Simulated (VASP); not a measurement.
## Ge: single-point calculation (part 1 of 2)

The run: single-point calculation of Ge (16 atoms in the cell). Method and program: Kohn-Sham DFT of a periodic cell, LDA, VASP PAW LDA potentials, recommended, no spin polarisation (VASP 6.6.1).

The structure derives from an entry of the Crystallography Open Database. It belongs to a series of runs on one base structure; here: grid = ENCUT=280 dk=0.45 cell=2x2x2 ISMEAR=0 SIGMA=0.05 LREAL=Auto EDIFF=1e-06.

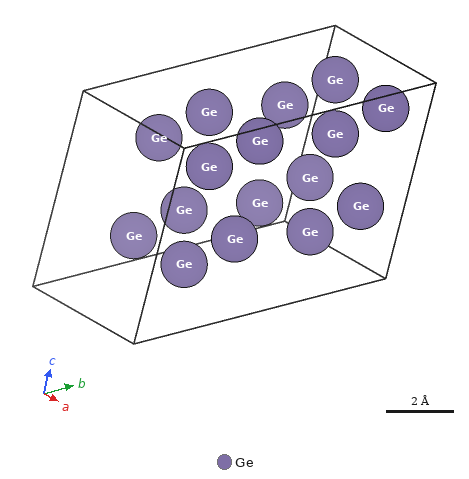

**Figure 1.** The structure as given in the input (spheres-only view of the cell of the calculation, seen slightly off an axis). An atom can appear more than once, as a periodic image.

INCAR
```
PREC = Accurate
ENCUT = 280
EDIFF = 1E-6
ISMEAR = 0
SIGMA = 0.05
LREAL = Auto
LASPH = T
NELM = 120
ALGO = Fast
ISIF = 2
LWAVE = F
LCHARG = F
NBANDS = 120
```

KPOINTS
```
regular mesh
0
Gamma
  3 3 3
```

POSCAR
```
Ge
1.0
    0.0000000000      5.6578200000      5.6578200000
    5.6578200000      0.0000000000      5.6578200000
    5.6578200000      5.6578200000      0.0000000000
Ge
16
Direct
    0.3750000000      0.3750000000      0.3750000000
    0.3750000000      0.3750000000      0.8750000000
    0.3750000000      0.8750000000      0.3750000000
    0.3750000000      0.8750000000      0.8750000000
    0.8750000000      0.3750000000      0.3750000000
    0.8750000000      0.3750000000      0.8750000000
    0.8750000000      0.8750000000      0.3750000000
    0.8750000000      0.8750000000      0.8750000000
    0.2500000000      0.2500000000      0.2500000000
    0.2500000000      0.2500000000      0.7500000000
    0.2500000000      0.7500000000      0.2500000000
    0.2500000000      0.7500000000      0.7500000000
    0.7500000000      0.2500000000      0.2500000000
    0.7500000000      0.2500000000      0.7500000000
    0.7500000000      0.7500000000      0.2500000000
    0.7500000000      0.7500000000      0.7500000000
```

Launch command:
```bash
cat potpaw_LDA.64/Ge_d/POTCAR > POTCAR
mpirun -np 1 vasp_std > vasp.out
```

OSZICAR
```
N       E                     dE             d eps       ncg     rms          rms(c)
DAV:   1     0.284901243229E+04    0.28490E+04   -0.74305E+04  1056   0.352E+03
DAV:   2     0.511079137550E+03   -0.23379E+04   -0.23074E+04   960   0.882E+02
DAV:   3    -0.283878858623E+02   -0.53947E+03   -0.52468E+03  1032   0.243E+02
DAV:   4    -0.817002896836E+02   -0.53312E+02   -0.52208E+02  1072   0.798E+01
DAV:   5    -0.838073007001E+02   -0.21070E+01   -0.20778E+01  1040   0.154E+01    0.954E+00
RMM:   6    -0.828776763760E+02    0.92962E+00   -0.10183E+00  1121   0.393E+00    0.547E+00
RMM:   7    -0.824059457600E+02    0.47173E+00   -0.10869E+00  1130   0.370E+00    0.385E-01
RMM:   8    -0.824285840535E+02   -0.22638E-01   -0.22337E-01  1163   0.156E+00    0.300E-01
RMM:   9    -0.824351803400E+02   -0.65963E-02   -0.62624E-02  1485   0.697E-01    0.376E-01
RMM:  10    -0.824363949358E+02   -0.12146E-02   -0.12246E-02  1526   0.181E-01    0.380E-01
RMM:  11    -0.824369752174E+02   -0.58028E-03   -0.53735E-03  1271   0.794E-02    0.362E-01
RMM:  12    -0.824389508125E+02   -0.19756E-02   -0.60234E-03  1265   0.298E-01    0.839E-01
RMM:  13    -0.824381690839E+02    0.78173E-03   -0.43896E-03  1144   0.232E-01    0.518E-01
RMM:  14    -0.824380259857E+02    0.14310E-03   -0.30931E-03  1128   0.126E-01    0.265E-01
RMM:  15    -0.824382170778E+02   -0.19109E-03   -0.25274E-03  1128   0.265E-02    0.207E-01
RMM:  16    -0.824383500384E+02   -0.13296E-03   -0.25455E-03  1215   0.632E-02    0.631E-02
RMM:  17    -0.824385619018E+02   -0.21186E-03   -0.22213E-03  1152   0.429E-02    0.181E-02
RMM:  18    -0.824387757733E+02   -0.21387E-03   -0.21041E-03   880   0.111E-02    0.719E-03
RMM:  19    -0.824389683016E+02   -0.19253E-03   -0.19007E-03   666   0.631E-03    0.396E-03
RMM:  20    -0.824391453316E+02   -0.17703E-03   -0.17522E-03   620   0.427E-03    0.304E-03
RMM:  21    -0.824392998497E+02   -0.15452E-03   -0.15346E-03   676   0.689E-03    0.203E-03
RMM:  22    -0.824394339059E+02   -0.13406E-03   -0.13331E-03   604   0.285E-03    0.161E-03
RMM:  23    -0.824395446510E+02   -0.11075E-03   -0.11047E-03   554   0.282E-03    0.386E-04
RMM:  24    -0.824396364754E+02   -0.91824E-04   -0.91811E-04   396   0.339E-03    0.109E-03
RMM:  25    -0.824397111335E+02   -0.74658E-04   -0.74785E-04   284   0.256E-03    0.105E-03
RMM:  26    -0.824397740608E+02   -0.62927E-04   -0.63107E-04   241   0.213E-03    0.107E-03
RMM:  27    -0.824398268368E+02   -0.52776E-04   -0.53013E-04   251   0.233E-03    0.515E-04
RMM:  28    -0.824398722320E+02   -0.45395E-04   -0.45638E-04   292   0.272E-03    0.516E-04
RMM:  29    -0.824399109911E+02   -0.38759E-04   -0.38979E-04   243   0.229E-03    0.580E-04
RMM:  30    -0.824399444790E+02   -0.33488E-04   -0.33718E-04   296   0.288E-03    0.874E-04
RMM:  31    -0.824399732873E+02   -0.28808E-04   -0.29032E-04   253   0.256E-03    0.716E-04
RMM:  32    -0.824399982165E+02   -0.24929E-04   -0.25126E-04   276   0.235E-03    0.689E-04
RMM:  33    -0.824400196677E+02   -0.21451E-04   -0.21631E-04   292   0.231E-03    0.728E-04
RMM:  34    -0.824400382931E+02   -0.18625E-04   -0.18805E-04   244   0.248E-03    0.756E-04
RMM:  35    -0.824400543331E+02   -0.16040E-04   -0.16190E-04   235   0.208E-03    0.781E-04
RMM:  36    -0.824400682561E+02   -0.13923E-04   -0.14047E-04   215   0.170E-03    0.837E-04
RMM:  37    -0.824400802156E+02   -0.11959E-04   -0.12087E-04   204   0.209E-03    0.715E-04
RMM:  38    -0.824400906589E+02   -0.10443E-04   -0.10566E-04   246   0.232E-03    0.687E-04
RMM:  39    -0.824400996266E+02   -0.89677E-05   -0.90688E-05   222   0.192E-03    0.702E-04
RMM:  40    -0.824401074261E+02   -0.77995E-05   -0.78826E-05   211   0.172E-03    0.715E-04
RMM:  41    -0.824401141311E+02   -0.67050E-05   -0.67917E-05   214   0.215E-03    0.714E-04
RMM:  42    -0.824401199988E+02   -0.58676E-05   -0.59461E-05   208   0.209E-03    0.760E-04
RMM:  43    -0.824401250232E+02   -0.50245E-05   -0.50857E-05   198   0.169E-03    0.715E-04
RMM:  44    -0.824401294182E+02   -0.43949E-05   -0.44557E-05   225   0.187E-03    0.531E-04
RMM:  45    -0.824401331797E+02   -0.37615E-05   -0.38156E-05   391   0.202E-03    0.297E-04
RMM:  46    -0.824401364795E+02   -0.32998E-05   -0.33570E-05   315   0.217E-03    0.810E-05
RMM:  47    -0.824401393165E+02   -0.28370E-05   -0.28918E-05   249   0.196E-03    0.127E-04
RMM:  48    -0.824401417954E+02   -0.24789E-05   -0.25311E-05   243   0.188E-03    0.172E-04
RMM:  49    -0.824401439088E+02   -0.21134E-05   -0.21611E-05   224   0.186E-03    0.168E-04
RMM:  50    -0.824401457594E+02   -0.18506E-05   -0.19012E-05   237   0.207E-03    0.183E-04
RMM:  51    -0.824401473701E+02   -0.16107E-05   -0.16616E-05   224   0.205E-03    0.219E-04
RMM:  52    -0.824401487646E+02   -0.13945E-05   -0.14311E-05   227   0.169E-03    0.177E-04
RMM:  53    -0.824401499618E+02   -0.11972E-05   -0.12376E-05   216   0.171E-03    0.197E-04
RMM:  54    -0.824401510113E+02   -0.10495E-05   -0.10823E-05   213   0.163E-03    0.196E-04
RMM:  55    -0.824401519127E+02   -0.90135E-06   -0.93842E-06   211   0.172E-03
   1 F= -.82440152E+02 E0= -.82437949E+02  d E =-.440533E-02
```

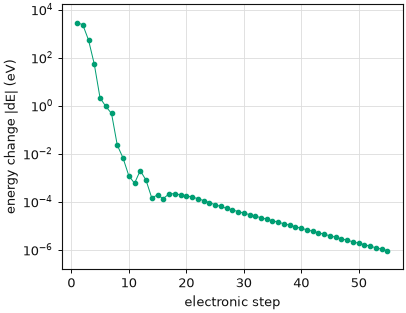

**Figure 2.** Convergence of the self-consistent field: energy change |dE| against the electronic step. It takes 55 electronic steps.

Parts of OUTCAR
```
PREC = Accurate
   ENCUT = 280
   EDIFF = 1E-6
   ISMEAR = 0
   LREAL = Auto
   LASPH = T
   NELM = 120
   ISIF = 2

 Found      4 irreducible k-points:

 Following reciprocal coordinates:
            Coordinates               Weight
  0.000000  0.000000  0.000000      1.000000
  0.333333  0.000000  0.000000      8.000000
  0.333333  0.333333  0.000000      6.000000
 -0.333333  0.333333  0.000000     12.000000
   k-points           NKPTS =      4   k-points in BZ     NKDIM =      4   number of bands    NBANDS=    120
   number of dos      NEDOS =    301   number of ions     NIONS =     16
   total plane-waves  NPLWV = 110592
   dimension x,y,z NGX =    48 NGY =   48 NGZ =   48
   dimension x,y,z NGXF=    96 NGYF=   96 NGZF=   96
   ions per type =              16
   NGX,Y,Z   is equivalent  to a cutoff of   9.97,  9.97,  9.97 a.u.
   NGXF,Y,Z  is equivalent  to a cutoff of  19.95, 19.95, 19.95 a.u.
 SYSTEM =  unknown system
   PREC   = accura    normal or accurate (medium, high low for compatibility)
   ISTART =      0    job   : 0-new  1-cont  2-samecut
   ICHARG =      2    charge: 1-file 2-atom 10-const
   ISPIN  =      1    spin polarized calculation?
   LNONCOLLINEAR =      F non collinear calculations
   LSORBIT =      F    spin-orbit coupling
   LASPH  =      T    aspherical Exc in radial PAW
   ENCUT  =  280.0 eV  20.58 Ry    4.54 a.u.  10.92 10.92 10.92*2*pi/ulx,y,z
   NELM   =    120;   NELMIN=  2; NELMDL= -5     # of ELM steps
   EDIFF  = 0.1E-05   stopping-criterion for ELM
   LREAL  =      T    real-space projection
   EDIFFG = 0.1E-04   stopping-criterion for IOM
   NSW    =      0    number of steps for IOM
   IBRION =     -1    ionic relax: 0-MD 1-quasi-New 2-CG
   NFREE  =      0    steps in history (QN), initial steepest desc. (CG)
   ISIF   =      2    stress and relaxation
   ISYM   =      2    0-nonsym 1-usesym 2-fastsym
   POTIM  = 0.5000    time-step for ionic-motion
   TEBEG  =    0.0;   TEEND  =   0.0 temperature during run
   PSTRESS=    0.0 pullay stress
   NELECT =     224.0000    total number of electrons
   NUPDOWN=      -1.0000    fix difference up-down
   EMIN   =  10.00;   EMAX   =-10.00  energy-range for DOS
   EFERMI =   0.00;   METHOD = LEGACY
   ISMEAR =     0;   SIGMA  =   0.05  broadening in eV -4-tet -1-fermi 0-gaus
   EFERMI_NEDOS =   21; number of points for ismear=-14 and -15
   IALGO  =     68    algorithm
   IMIX   =      4    mixing-type and parameters
     AMIX     =   0.40;   BMIX     =  1.00
     AMIX_MAG =   1.60;   BMIX_MAG =  1.00
  volume/ion in A,a.u.               =      22.64       152.78
  Fermi-wavevector in a.u.,A,eV,Ry     =   1.394756  2.635708 26.468033  1.945346
  Thomas-Fermi vector in A             =   2.518275
   LORBIT       =      0    0 simple, 1 ext, 2 COOP (PROOUT), +10 PAW based schemes
   GGA     = CA    functional components
   LHFCALC =     F    Hartree Fock is set to
   AEXX    =    0.0000 exact exchange contribution
   IVDW    =     0    specifies the selected vdW correction
   LEPSILON=     F    determine dielectric tensor
   LRPA    =     F    only Hartree local field effects (RPA)
 non-spin polarized calculation
 RMM-DIIS sequential band-by-band and
 Gauss-broadening in eV      SIGMA  =   0.05
  energy-cutoff  :      280.00
  volume of cell :      362.22
 maximum number of plane-waves:      3856
 NGX is ok and might be reduce to    48
   NGX = 21   NGY = 21   NGZ = 21

 number of electron     223.9999374 magnetization

 Free energy of the ion-electron system (eV)
  ---------------------------------------------------
  ext. energy  EPLUGINS =         0.00000000
  ---------------------------------------------------
  free energy    TOTEN  =       -82.44015191 eV

  energy without entropy =      -82.43574658  energy(sigma->0) =      -82.43794925

 E-fermi :   4.7372     XC(G=0): -10.2835     alpha+bet :-10.3261

 val. band max:        4.7301439129   @ k =   0.0000   0.0000   0.0000
 cond. band min:       4.7906634184   @ k =   0.0000   0.0000   0.0000
 fundamental gap:      0.0605195055
 Fermi energy:         4.7372388012

 k-point     1 :       0.0000    0.0000    0.0000
  band No.  band energies     occupation
      1     -20.2819      2.00000
      2     -20.2819      2.00000
      3     -20.2819      2.00000
      4     -20.2819      2.00000
      5     -20.2819      2.00000
      6     -20.2819      2.00000
      7     -20.2727      2.00000
      8     -20.2727      2.00000
      9     -20.2727      2.00000
     10     -20.2727      2.00000
     11     -20.2727      2.00000
     12     -20.2727      2.00000
     13     -20.2727      2.00000
     14     -20.2727      2.00000
     15     -20.2570      2.00000
     16     -20.2570      2.00000
     17     -20.2570      2.00000
     18     -20.2336      2.00000
     19     -20.2336      2.00000
     20     -20.2336      2.00000
     21     -20.2336      2.00000
     22     -20.2198      2.00000
     23     -20.2198      2.00000
     24     -20.2013      2.00000
     25     -20.2013      2.00000
     26     -20.2013      2.00000
     27     -20.2013      2.00000
     28     -20.2013      2.00000
     29     -20.2013      2.00000
     30     -20.1749      2.00000
     31     -20.1749      2.00000
     32     -20.1749      2.00000
     33     -20.1749      2.00000
     34     -20.1749      2.00000
     35     -20.1749      2.00000
     36     -20.1749      2.00000
     37     -20.1749      2.00000
     38     -20.1008      2.00000
     39     -20.1008      2.00000
     40     -20.1008      2.00000
     41     -20.1008      2.00000
     42     -20.1008      2.00000
     43     -20.1008      2.00000
     44     -20.0442      2.00000
     45     -20.0442      2.00000
     46     -20.0442      2.00000
     47     -20.0442      2.00000
     48     -20.0442      2.00000
     49     -20.0442      2.00000
     50     -20.0401      2.00000
     51     -20.0401      2.00000
     52     -20.0401      2.00000
     53     -20.0401      2.00000
     54     -20.0401      2.00000
     55     -20.0401      2.00000
     56     -20.0401      2.00000
     57     -20.0401      2.00000
     58     -20.0267      2.00000
     59     -20.0267      2.00000
     60     -20.0267      2.00000
     61     -20.0267      2.00000
     62     -20.0106      2.00000
     63     -20.0106      2.00000
     64     -20.0106      2.00000
     65     -19.9971      2.00000
     66     -19.9971      2.00000
     67     -19.9654      2.00000
     68     -19.9654      2.00000
     69     -19.9654      2.00000
     70     -19.9654      2.00000
     71     -19.9654      2.00000
     72     -19.9654      2.00000
     73     -19.9654      2.00000
     74     -19.9654      2.00000
     75     -19.9514      2.00000
     76     -19.9514      2.00000
     77     -19.9514      2.00000
     78     -19.9514      2.00000
     79     -19.9514      2.00000
     80     -19.9514      2.00000
     81      -8.0746      2.00000
     82      -5.9875      2.00000
     83      -5.9875      2.00000
     84      -5.9875      2.00000
     85      -5.9875      2.00000
     86      -4.1952      2.00000
     87      -4.1952      2.00000
     88      -4.1952      2.00000
     89      -4.1952      2.00000
     90      -4.1952      2.00000
     91      -4.1952      2.00000
     92      -2.9070      2.00000
     93      -2.9070      2.00000
     94      -2.9070      2.00000
     95      -2.9070      2.00000
     96       1.6543      2.00000
     97       1.6543      2.00000
     98       1.6543      2.00000
     99       1.6543      2.00000
    100       1.6543      2.00000
    101       1.6543      2.00000
    102       3.3256      2.00000
    103       3.3256      2.00000
    104       3.3256      2.00000
    105       3.3256      2.00000
    106       3.3256      2.00000
    107       3.3256      2.00000
    108       3.3256      2.00000
    109       3.3256      2.00000
    110       4.5827      1.99999
    111       4.7301      1.15922
    112       4.7301      1.15914
    113       4.7301      1.15905
    114       4.7907      0.13077
    115       4.7907      0.13076
    116       4.7907      0.13073
    117       4.7907      0.13035
    118       5.3893      0.00000
    119       5.3893      0.00000
    120       5.3893      0.00000

 k-point     2 :       0.3333    0.0000    0.0000
  band No.  band energies     occupation
      1     -20.2947      2.00000
      2     -20.2947      2.00000
      3     -20.2947      2.00000
      4     -20.2919      2.00000
      5     -20.2919      2.00000
      6     -20.2919      2.00000
      7     -20.2824      2.00000
      8     -20.2824      2.00000
      9     -20.2824      2.00000
     10     -20.2773      2.00000
     11     -20.2773      2.00000
     12     -20.2773      2.00000
     13     -20.2740      2.00000
     14     -20.2740      2.00000
     15     -20.2646      2.00000
     16     -20.2646      2.00000
     17     -20.2444      2.00000
     18     -20.2406      2.00000
     19     -20.2168      2.00000
     20     -20.2168      2.00000
     21     -20.2168      2.00000
     22     -20.2146      2.00000
     23     -20.2146      2.00000
     24     -20.2146      2.00000
     25     -20.1989      2.00000
     26     -20.1989      2.00000
     27     -20.1795      2.00000
     28     -20.1795      2.00000
     29     -20.1591      2.00000
     30     -20.1591      2.00000
     31     -20.1591      2.00000
     32     -20.1522      2.00000
     33     -20.1522      2.00000
     34     -20.1522      2.00000
     35     -20.1501      2.00000
     36     -20.1500      2.00000
     37     -20.1500      2.00000
     38     -20.1324      2.00000
     39     -20.1324      2.00000
     40     -20.1324      2.00000
     41     -20.0939      2.00000
     42     -20.0939      2.00000
     43     -20.0939      2.00000
     44     -20.0767      2.00000
     45     -20.0767      2.00000
     46     -20.0767      2.00000
     47     -20.0734      2.00000
     48     -20.0734      2.00000
     49     -20.0734      2.00000
     50     -20.0505      2.00000
     51     -20.0505      2.00000
     52     -20.0505      2.00000
     53     -20.0389      2.00000
     54     -20.0389      2.00000
     55     -20.0318      2.00000
     56     -20.0318      2.00000
     57     -20.0318      2.00000
     58     -20.0304      2.00000
     59     -20.0304      2.00000
     60     -20.0304      2.00000
```
